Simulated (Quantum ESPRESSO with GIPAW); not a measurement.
# 25Mg shielding of MgF2 (Sellaite) under strain

GIPAW runs (PBEsol, plane-wave PAW from pslibrary 1.0.0 recipes, cutoffs 65 and 390 Ry, one 4×4×6 mesh for all shielding runs; Quantum ESPRESSO with GIPAW, a patched development version; no spin-orbit coupling, no macroscopic shape term) on MgF2 (Sellaite), space group P4_2/mnm before straining. The cell below is strained equally along all axes, and the atoms are relaxed in pw.x at each strain, zero included.

```
CELL_PARAMETERS angstrom
4.62500 0.00000 0.00000
0.00000 4.62500 0.00000
0.00000 0.00000 3.05200
ATOMIC_POSITIONS crystal
Mg 0.50000 0.50000 0.50000
Mg 0.00000 0.00000 0.00000
F 0.80300 0.19700 0.50000
F 0.69700 0.69700 0.00000
F 0.19700 0.80300 0.50000
F 0.30300 0.30300 0.00000
```

The cell is an entry of the Crystallography Open Database.

The bonds are those of Mg (atom 1; MgF6). One row is withheld.

| strain (%) | mean bond (Å) | σ_iso Mg (ppm) | σ_iso F (ppm) | span Mg (ppm) |
| --- | --- | --- | --- | --- |
| -2 | 1.9529 | 549.95 | 343.72 | 14.1 |
| -1.5 | 1.9627 | 552.02 | 344.90 | 14.2 |
| -1 | 1.9724 | 554.05 | 346.04 | 14.5 |
| 0 | 1.9921 | 558.00 | 348.30 | 14.5 |
| +0.5 | 2.0019 | ? | ? | ? |
| +1 | 2.0117 | 561.82 | 350.46 | 14.7 |
| +2 | 2.0310 | 565.45 | 352.51 | 15.1 |

**Task.** Fit σ_iso of Mg against strain, judge whether a straight line is enough, and predict the withheld row at +0.5 %.

1. With n = 6: Σx = -1.500, Σy = 3341.29, Σx² = 12.2500, Σxy = -789.260.

2. Slope b = (nΣxy − ΣxΣy)/(nΣx² − (Σx)²) = 3.88 ppm per %, intercept a = (Σy − bΣx)/n = 557.85 ppm.

3. Residuals (run less line), in the order of the table: -0.14, -0.01, +0.08, +0.15, +0.09, -0.16 ppm. They bend in one sense; the largest is 1.0 % of the range of σ, so a line serves for most purposes and a parabola takes up the rest: σ = 558.01 + 3.877 x − 0.076 x², with residuals of 0.01 ppm or less.

4. At +0.5 % (inside the fitted range) the line gives 559.79 ppm and the parabola 559.93 ppm.

5. The run gives:

| strain (%) | mean bond (Å) | σ_iso Mg (ppm) | σ_iso F (ppm) | span Mg (ppm) |
| --- | --- | --- | --- | --- |
| +0.5 | 2.0019 | 559.93 | 349.39 | 14.5 |

Prediction less run: the line misses by -0.14 ppm, the parabola hits it to the digits shown. By the parabola, a strain of +1 % changes σ of Mg by +3.80 ppm and one of −1 % by -3.95 ppm; the mean slope is +3.88 ppm per %, or 2.0 ppm for 0.01 Å of mean bond length. The shift moves the opposite way, scaled by the slope of a reference line. Over the table σ of F goes from 343.72 to 352.51 ppm. Zero strain is the database's lattice with relaxed atoms, not this functional's rest cell, and neither cutoff nor mesh was tested for the slopes. The omitted shape term, common to all sites, changes with strain too. This build of gipaw.x prints that it is not audited and that its numbers are no references by themselves. The relaxations ran on cheaper settings and stop at small residual forces, which adds noise that small residuals can't be told from. 25Mg is quadrupolar, so a real line also moves with the field gradient, which is not computed here.

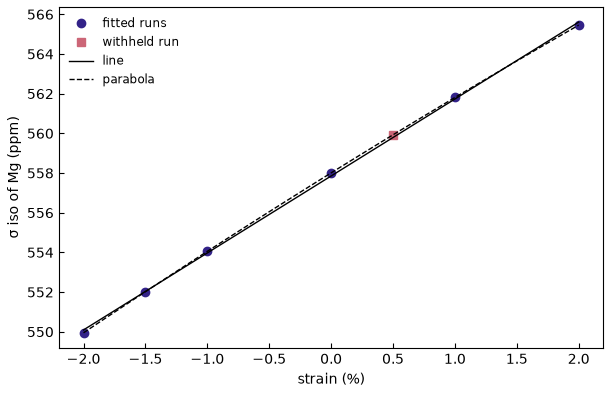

σ_iso of Mg against strain.

Measured cost of this study's runs, whether or not they are used above (PBEsol, MgF2, 6 atoms), all on 4 MPI ranks of Arm Neoverse V1, shared host:

| program | run | k-mesh | cutoff | runs | wall time |
| --- | --- | --- | --- | --- | --- |
| Quantum ESPRESSO's pw.x | SCF | 4×4×6 | 65 Ry | 8 | 11 to 13 s each |
| Quantum ESPRESSO's pw.x | relaxation of atoms | 4×4×5 | 55 Ry | 1 | 9 s |
| Quantum ESPRESSO's gipaw.x | NMR shieldings | 4×4×6 | 65 Ry | 7 | 4 to 4.2 min each |
| Quantum ESPRESSO's pw.x | relaxation of atoms | 4×4×6 | 55 Ry | 6 | 19 to 33 s each |

Each time is that of one step. Some steps read the files of earlier runs, which need not all be listed here.

[Banner, clock, file and message-heading lines were taken out of the pw.x and gipaw.x logs.]

[Logs are printed without paths, hosts, clocks, repeated set-up lines and the standing remarks that a program may print on its own settings, such as how far it seeks lower states.]

[Hosts, paths, dates, database ids (printed as entryN), source tags and the programs' standing remarks are cut or masked in the printed files.]

[This study's Quantum ESPRESSO runs used a patched development version (8.0dev).]
